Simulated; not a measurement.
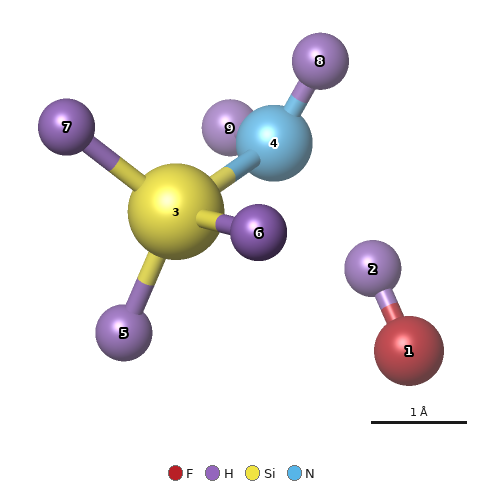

Fig. 1: The structure as given in the input (ball-and-stick view, seen at a tilt; atoms are numbered from 1 in the order of the input).

## Geometry relaxation, with input and output: SiNH6F

System: SiNH6F.
Method: RKS PBE0-D4/def2-TZVP.

Figures and captions count atoms from 1; the log counts them from 0 in places.

Log:
```
Functional definition: PBE0
  name "PBE0"
  cite "Adamo & Barone, J. Chem. Phys. 110, 6158 (1999) doi:10.1063/1.478522"
  cite "Perdew, Burke & Ernzerhof, Phys. Rev. Lett. 77, 3865 (1996) doi:10.1103/PhysRevLett.77.3865"
  parent pbe
  parameter a = 0.25
  parameter kappa = 0.804
  parameter beta = 0.06672455060314922
  exchange = (1 - a)*pbe_x(kappa = kappa, mu = beta*pi^2/3) + a*exact_x
  correlation = pbe_c(beta = beta)
843 factors; their error is unknown
mean field evaluation 1: about -12171.6983 eV, gradient 5.8e1 eV
mean field evaluation 2: about -12165.9156 eV, gradient 7.8e1 eV
mean field evaluation 4: about -12177.4070 eV, gradient 3.0e0 eV
mean field evaluation 8: about -12177.4652 eV, gradient 3.9e-2 eV
mean field -12177.46517086 eV, -447.5135908468 hartree, gradient 6.4e-5 eV, S^2 0.000000; 0 other end points of the search recorded, 0 dependent functions left out
the calculation of the forces begins
reference -12177.46519830 eV, -447.5135918553 hartree; 18, 18 occupied and 117, 117 virtual orbitals, 843 factors
relax step   1: F+E_penalty+E_count = -12177.56516424 eV  Δ(F+E_penalty+E_count) = +0.000e0 eV  max|allowed force component| = 5.996e-1 eV/Å  Δτ_max = 0.0000 Å  (24 SCF iters, accepted)
these checks for a lower state are left out or cut short: starts, cluster_reference, orbital_swaps, neighbouring_geometries, increment
843 factors; their error is unknown
mean field evaluation 16: about -12177.4691 eV, gradient 1.4e-1 eV
mean field -12177.51282731 eV, -447.5153421889 hartree, gradient 1.2e-5 eV, S^2 0.000000; 0 other end points of the search recorded, 0 dependent functions left out
the calculation of the forces begins
reference -12177.51285497 eV, -447.5153432054 hartree; 18, 18 occupied and 117, 117 virtual orbitals, 843 factors
relax step   2: F+E_penalty+E_count = -12177.61150439 eV  Δ(F+E_penalty+E_count) = -4.634e-2 eV  max|allowed force component| = 7.863e-1 eV/Å  Δτ_max = 0.1940 Å  (29 SCF iters, accepted)
these checks for a lower state are left out or cut short: starts, cluster_reference, orbital_swaps, neighbouring_geometries, increment
843 factors; their error is unknown
mean field -12177.53387249 eV, -447.5161155852 hartree, gradient 1.0e-5 eV, S^2 0.000000; 0 other end points of the search recorded, 0 dependent functions left out
the calculation of the forces begins
reference -12177.53390025 eV, -447.5161166054 hartree; 18, 18 occupied and 117, 117 virtual orbitals, 843 factors
relax step   3: F+E_penalty+E_count = -12177.63188719 eV  Δ(F+E_penalty+E_count) = -2.038e-2 eV  max|allowed force component| = 4.682e-1 eV/Å  Δτ_max = 0.1282 Å  (28 SCF iters, accepted)
these checks for a lower state are left out or cut short: starts, cluster_reference, orbital_swaps, neighbouring_geometries, increment
843 factors; their error is unknown
mean field evaluation 32: about -12177.5424 eV, gradient 7.9e-5 eV
mean field -12177.54237590 eV, -447.5164280796 hartree, gradient 1.2e-5 eV, S^2 0.000000; 0 other end points of the search recorded, 0 dependent functions left out
the calculation of the forces begins
reference -12177.54240382 eV, -447.5164291055 hartree; 18, 18 occupied and 117, 117 virtual orbitals, 843 factors
relax step   4: F+E_penalty+E_count = -12177.63977894 eV  Δ(F+E_penalty+E_count) = -7.892e-3 eV  max|allowed force component| = 2.050e-1 eV/Å  Δτ_max = 0.0938 Å  (29 SCF iters, accepted)
these checks for a lower state are left out or cut short: starts, cluster_reference, orbital_swaps, neighbouring_geometries, increment
843 factors; their error is unknown
mean field -12177.54458177 eV, -447.5165091438 hartree, gradient 1.2e-5 eV, S^2 0.000000; 0 other end points of the search recorded, 0 dependent functions left out
the calculation of the forces begins
reference -12177.54460986 eV, -447.5165101760 hartree; 18, 18 occupied and 117, 117 virtual orbitals, 843 factors
relax step   5: F+E_penalty+E_count = -12177.64124999 eV  Δ(F+E_penalty+E_count) = -1.471e-3 eV  max|allowed force component| = 7.729e-2 eV/Å  Δτ_max = 0.0682 Å  (30 SCF iters, accepted)
these checks for a lower state are left out or cut short: starts, cluster_reference, orbital_swaps, neighbouring_geometries, increment
843 factors; their error is unknown
mean field -12177.54585831 eV, -447.5165560559 hartree, gradient 1.2e-5 eV, S^2 0.000000; 0 other end points of the search recorded, 0 dependent functions left out
the calculation of the forces begins
reference -12177.54588632 eV, -447.5165570850 hartree; 18, 18 occupied and 117, 117 virtual orbitals, 843 factors
relax step   6: F+E_penalty+E_count = -12177.64247208 eV  Δ(F+E_penalty+E_count) = -1.222e-3 eV  max|allowed force component| = 2.201e-2 eV/Å  Δτ_max = 0.0366 Å  (30 SCF iters, accepted)
these checks for a lower state are left out or cut short: starts, cluster_reference, orbital_swaps, neighbouring_geometries, increment
843 factors; their error is unknown
mean field -12177.54616987 eV, -447.5165675053 hartree, gradient 1.2e-5 eV, S^2 0.000000; 0 other end points of the search recorded, 0 dependent functions left out
the calculation of the forces begins
reference -12177.54619789 eV, -447.5165685353 hartree; 18, 18 occupied and 117, 117 virtual orbitals, 843 factors
relax step   7: F+E_penalty+E_count = -12177.64261892 eV  Δ(F+E_penalty+E_count) = -1.468e-4 eV  max|allowed force component| = 1.046e-2 eV/Å  Δτ_max = 0.0141 Å  (31 SCF iters, accepted)
these checks for a lower state are left out or cut short: starts, cluster_reference, orbital_swaps, neighbouring_geometries, increment
843 factors; their error is unknown
mean field -12177.54621074 eV, -447.5165690075 hartree, gradient 1.2e-5 eV, S^2 0.000000; 0 other end points of the search recorded, 0 dependent functions left out
the calculation of the forces begins
reference -12177.54623875 eV, -447.5165700369 hartree; 18, 18 occupied and 117, 117 virtual orbitals, 843 factors
relax step   8: F+E_penalty+E_count = -12177.64264466 eV  Δ(F+E_penalty+E_count) = -2.574e-5 eV  max|allowed force component| = 2.009e-3 eV/Å  Δτ_max = 0.0058 Å  (31 SCF iters, accepted)
843 factors; their error is unknown
mean field evaluation 64: about -12177.5000 eV, gradient 2.8e-1 eV
```

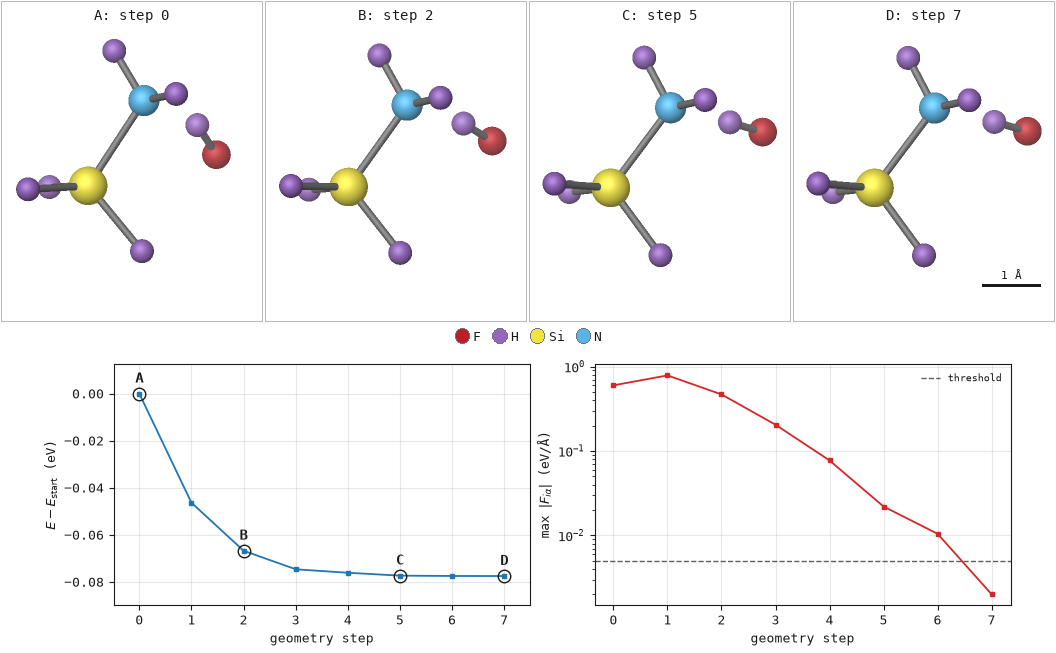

Fig. 2: Frames of the relaxation (ball-and-stick view, seen at a tilt) above the curves, on which the letters mark them (the first geometry is step 0 here and step 1 in the log).

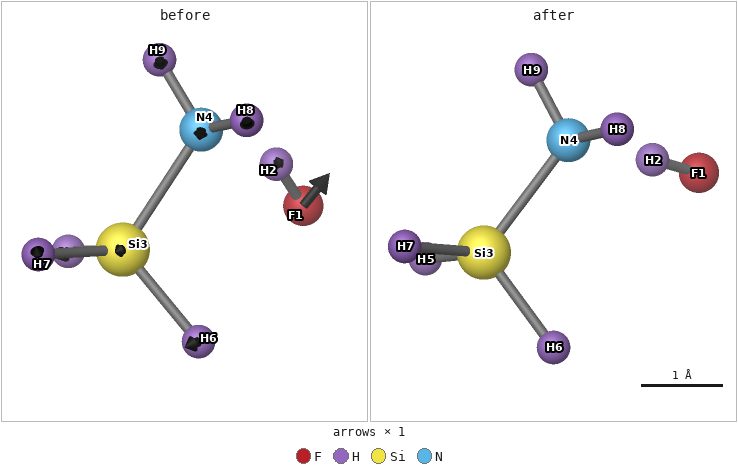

Fig. 3: Before (left) and after (right) the relaxation, at one scale (ball-and-stick view, seen at a tilt). The black arrows give the displacements, at true length. F1 moves most after the best rigid fit: 0.53 Å. By element the largest moves are F 0.53 Å, H 0.21 Å, N 0.15 Å, Si 0.13 Å. Among the contacts that change: Si3–N4 1.787 → 1.754 Å, Si3–H7 1.509 → 1.489 Å, Si3–H5 1.496 → 1.481 Å, N4–H8 1.027 → 1.013 Å. The energy falls by 0.077 eV in 7 geometry steps. Largest force component: 0.6 eV/Å at the start, 0.002 eV/Å at the end. (Atoms are counted from 1 in the order of the input.)

```
mean field -12177.54621074 eV, -447.5165690075 hartree, gradient 7.1e-5 eV, S^2 0.000000; 1 other end points of the search recorded, 0 dependent functions left out
the calculation of the forces begins
reference -12177.54623875 eV, -447.5165700369 hartree; 18, 18 occupied and 117, 117 virtual orbitals, 843 factors
Total energy: -12177.64267267 eV, -447.5201139180 hartree
Atom 0 at    -0.734485     0.573797    -2.433675 Å, force     0.000186    -0.000015     0.001885 eV/Å
Atom 1 at    -0.682555     0.574097    -1.479887 Å, force    -0.001019     0.000863    -0.002009 eV/Å
Atom 2 at     0.692172    -0.628599     0.607672 Å, force     0.001334    -0.001348     0.000244 eV/Å
Atom 3 at    -0.553790     0.538966     0.205620 Å, force     0.000412    -0.000259    -0.000375 eV/Å
Atom 4 at     0.255834    -1.933020     0.058832 Å, force     0.000015    -0.000120     0.000646 eV/Å
Atom 5 at     1.944069    -0.162365    -0.031485 Å, force     0.000134    -0.000005     0.000641 eV/Å
Atom 6 at     0.916944    -0.768233     2.072663 Å, force    -0.000371     0.000400    -0.001012 eV/Å
Atom 7 at    -0.353308     1.495732     0.469457 Å, force    -0.000456     0.000127    -0.000030 eV/Å
Atom 8 at    -1.484783     0.309525     0.530903 Å, force    -0.000235     0.000356     0.000011 eV/Å
Dipole moment:    -0.020119     0.063158     0.844337 e Å
```

Trajectory as extended XYZ (Å, eV, eV/Å), 8 frames, from step=1 to step=8:
```
9
Properties=species:S:1:pos:R:3:forces:R:3 step=1 energy=-12177.56516
F    -0.3644    0.2261   -2.2858   -0.2255   0.2341   0.3475
H    -0.6214    0.5187   -1.3980    0.1828  -0.1944  -0.3848
Si    0.6397   -0.5847    0.4949   -0.1450   0.1463   0.1252
N    -0.6489    0.6340    0.2777    0.0140   0.0103   0.4112
H     0.1406   -1.8602   -0.1072    0.1039   0.2793   0.1167
H     1.8580   -0.0578   -0.1957   -0.2682  -0.1119   0.1356
H     0.9760   -0.8337    1.9451   -0.1037   0.0829  -0.3179
H    -0.4150    1.5799    0.6029   -0.1406  -0.5996  -0.1974
H    -1.5646    0.3776    0.6662    0.5823   0.1530  -0.2361
9
Properties=species:S:1:pos:R:3:forces:R:3 step=2 energy=-12177.61150
F    -0.4923    0.3441   -2.3718   -0.1671   0.2015   0.7863
H    -0.6341    0.5298   -1.4232    0.1339  -0.1666  -0.7293
Si    0.6591   -0.6004    0.5456   -0.2140   0.2011  -0.0503
N    -0.6157    0.6009    0.2540    0.1768  -0.1568   0.1711
H     0.1730   -1.8680   -0.0503    0.0461   0.0302   0.0401
H     1.8702   -0.0869   -0.1385   -0.0262  -0.0459   0.0441
H     0.9620   -0.8176    1.9926   -0.0468   0.0406  -0.0926
H    -0.3938    1.5426    0.5644   -0.0273  -0.1306  -0.0808
H    -1.5282    0.3554    0.6273    0.1247   0.0266  -0.0887
9
Properties=species:S:1:pos:R:3:forces:R:3 step=3 energy=-12177.63189
F    -0.5842    0.4312   -2.3914   -0.0593   0.0807   0.4623
H    -0.6499    0.5444   -1.4309    0.0391  -0.0614  -0.4682
Si    0.6708   -0.6103    0.5675   -0.1214   0.1131  -0.0464
N    -0.5914    0.5765    0.2324    0.1315  -0.1198   0.0816
H     0.2048   -1.8900   -0.0099    0.0135  -0.0273   0.0029
H     1.8957   -0.1158   -0.0980    0.0280  -0.0123   0.0019
H     0.9415   -0.7962    2.0190   -0.0145   0.0143   0.0080
H    -0.3782    1.5220    0.5245    0.0057   0.0218  -0.0219
H    -1.5090    0.3382    0.5870   -0.0227  -0.0091  -0.0200
9
Properties=species:S:1:pos:R:3:forces:R:3 step=4 energy=-12177.63978
F    -0.6517    0.4947   -2.4062   -0.0253   0.0342   0.1737
H    -0.6684    0.5619   -1.4470    0.0222  -0.0335  -0.2050
Si    0.6800   -0.6182    0.5837   -0.0188   0.0162  -0.0091
N    -0.5731    0.5584    0.2194    0.0210  -0.0163   0.0396
H     0.2317   -1.9113    0.0199    0.0002  -0.0084   0.0044
H     1.9198   -0.1403   -0.0687    0.0086   0.0004   0.0040
H     0.9255   -0.7795    2.0428   -0.0004   0.0011   0.0033
H    -0.3660    1.5098    0.4969   -0.0001   0.0073  -0.0054
H    -1.4976    0.3244    0.5593   -0.0074  -0.0012  -0.0055
9
Properties=species:S:1:pos:R:3:forces:R:3 step=5 energy=-12177.64125
F    -0.6959    0.5359   -2.4378   -0.0021   0.0000  -0.0153
H    -0.6741    0.5648   -1.4847   -0.0087   0.0136   0.0429
Si    0.6861   -0.6235    0.5991   -0.0362   0.0380  -0.0537
N    -0.5644    0.5502    0.2130    0.0223  -0.0260   0.0773
H     0.2423   -1.9216    0.0406    0.0090   0.0014   0.0104
H     1.9313   -0.1497   -0.0483    0.0006  -0.0102   0.0100
H     0.9215   -0.7739    2.0605    0.0006  -0.0017   0.0114
H    -0.3587    1.5006    0.4983    0.0036  -0.0117  -0.0413
H    -1.4878    0.3171    0.5594    0.0109  -0.0033  -0.0417
9
Properties=species:S:1:pos:R:3:forces:R:3 step=6 energy=-12177.64247
F    -0.7215    0.5604   -2.4287    0.0054  -0.0030   0.0170
H    -0.6756    0.5682   -1.4739   -0.0160   0.0122  -0.0220
Si    0.6901   -0.6265    0.6019   -0.0139   0.0062   0.0206
N    -0.5578    0.5430    0.2089    0.0119  -0.0052   0.0041
H     0.2512   -1.9292    0.0514    0.0009  -0.0009  -0.0031
H     1.9405   -0.1584   -0.0384   -0.0007   0.0013  -0.0033
H     0.9175   -0.7694    2.0661    0.0044  -0.0031  -0.0007
H    -0.3563    1.4986    0.4762    0.0017  -0.0027  -0.0066
H    -1.4880    0.3131    0.5366    0.0062  -0.0048  -0.0059
9
Properties=species:S:1:pos:R:3:forces:R:3 step=7 energy=-12177.64262
F    -0.7304    0.5697   -2.4345   -0.0019   0.0025   0.0105
H    -0.6828    0.5742   -1.4805    0.0033  -0.0034  -0.0048
Si    0.6916   -0.6280    0.6075    0.0042  -0.0040  -0.0015
N    -0.5546    0.5399    0.2077   -0.0055   0.0051  -0.0052
H     0.2547   -1.9317    0.0572   -0.0009  -0.0007   0.0014
H     1.9427   -0.1613   -0.0328    0.0006   0.0010   0.0011
H     0.9189   -0.7703    2.0719   -0.0028   0.0025  -0.0025
H    -0.3542    1.4969    0.4711   -0.0005  -0.0037   0.0006
H    -1.4858    0.3105    0.5325    0.0035   0.0007   0.0004
9
Properties=species:S:1:pos:R:3:forces:R:3 step=8 energy=-12177.64264
F    -0.7345    0.5738   -2.4337    0.0002   0.0000   0.0019
H    -0.6826    0.5741   -1.4799   -0.0010   0.0009  -0.0020
Si    0.6922   -0.6286    0.6077    0.0013  -0.0013   0.0002
N    -0.5538    0.5390    0.2056    0.0004  -0.0003  -0.0004
H     0.2558   -1.9330    0.0588    0.0000  -0.0001   0.0006
H     1.9441   -0.1624   -0.0315    0.0001   0.0000   0.0006
H     0.9169   -0.7682    2.0727   -0.0004   0.0004  -0.0010
H    -0.3533    1.4957    0.4695   -0.0005   0.0001   0.0000
H    -1.4848    0.3095    0.5309   -0.0002   0.0004   0.0000
```

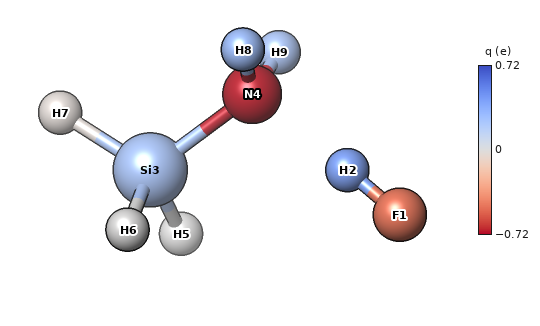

Fig. 4: Mulliken charges, as the colour of each atom (ball-and-stick view, seen at a tilt; atoms are numbered from 1 in the order of the input; Mulliken charges depend strongly on the basis). By element: F −0.46, H −0.03 to +0.41, Si +0.25 and N −0.69 e.

The run was set up as follows.

The input:
```yaml
crystal:
  periodic: [false, false, false]
  atoms:
    - {symbol: F, position_ang: [-0.364449, 0.226119, -2.285833]}
    - {symbol: H, position_ang: [-0.621360, 0.518668, -1.398014]}
    - {symbol: Si, position_ang: [0.639735, -0.584679, 0.494904]}
    - {symbol: N, position_ang: [-0.648917, 0.633998, 0.277719]}
    - {symbol: H, position_ang: [0.140646, -1.860202, -0.107156]}
    - {symbol: H, position_ang: [1.858010, -0.057808, -0.195743]}
    - {symbol: H, position_ang: [0.976033, -0.833703, 1.945141]}
    - {symbol: H, position_ang: [-0.414986, 1.579901, 0.602884]}
    - {symbol: H, position_ang: [-1.564612, 0.377607, 0.666198]}
basis:
  gaussian: {orbitals: def2-TZVP}
hamiltonian: {xc: pbe0, dispersion: d4}
relax: {f_tol: 0.005, max_steps: 200}
```

Run as:
```bash
dft run in.yaml --threads 4 --pin off --events-out ev --progress --plain --max-ram 9574MiB
```

Results in brief:

```tsv
quantity	value
outcome	converged
total energy	−12177.6427 eV
mean-field energy	−12177.5462 eV
dispersion energy	−0.0964 eV
SCF solution under orbital rotations	stable
largest force (length of the vector) at the end	0.002 eV/Å
dipole moment	4.07 D
hardware	4 threads of Intel Xeon @ 2.50GHz, 31 GiB of memory available, shared host
wall time	10 s (CPU time 35 s)
peak memory	0.25 GiB
```
